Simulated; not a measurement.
# HfO₂: infrared and Raman lines

HfO₂, tetragonal, space group P4₂/nmc (No. 137); a = 3.537 Å and c = 5.103 Å. Zone-centre modes computed with LDA by linear response (a plane-wave cutoff of 420 eV and 8 × 8 × 6 k-points), at the computed lattice constants. Each line is drawn with a width of 12 cm⁻¹, chosen for the plot; the lines are those of transverse modes, and the longitudinal ones of polar modes lie higher.

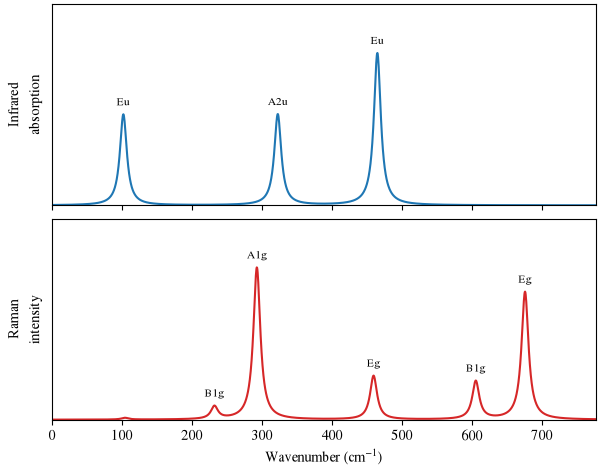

## Read from the plot

1. At which wavenumber is the strongest infrared line?
2. How many lines does the infrared spectrum show, counting those above 3 % of the strongest?
3. Is there a mode that shows in both spectra, and what does that say about the crystal?

## Answers

1. 465.2 cm⁻¹.
2. Three, although there are 15 optical modes at the zone centre.
3. No. That fits a crystal with a centre of inversion.

| frequency (cm⁻¹) | modes | symmetry | infrared (strongest = 100) | Raman (strongest = 100) |
| --- | --- | --- | --- | --- |
| 102.4 | 2 | Eu | 60 | 0 |
| 104.6 | 2 | Eg | 0 | 1.2 |
| 232.5 | 1 | B1g | 0 | 8.3 |
| 293.1 | 1 | A1g | 0 | 100 |
| 323.0 | 1 | A2u | 60 | 0 |
| 459.8 | 2 | Eg | 0 | 29 |
| 465.2 | 2 | Eu | 100 | 0 |
| 605.8 | 1 | B1g | 0 | 25 |
| 669.9 | 1 | B2u | 0 | 0 |
| 676.1 | 2 | Eg | 0 | 84 |

Pure HfO₂ takes this form only at high temperature.

Measured cost: 4.5 min on 8 threads of Arm Neoverse V2, shared host (DFPT phonons and Raman tensors, LDA, HfO2, 6 atoms, k-mesh 8×8×6, cutoff 420 eV).
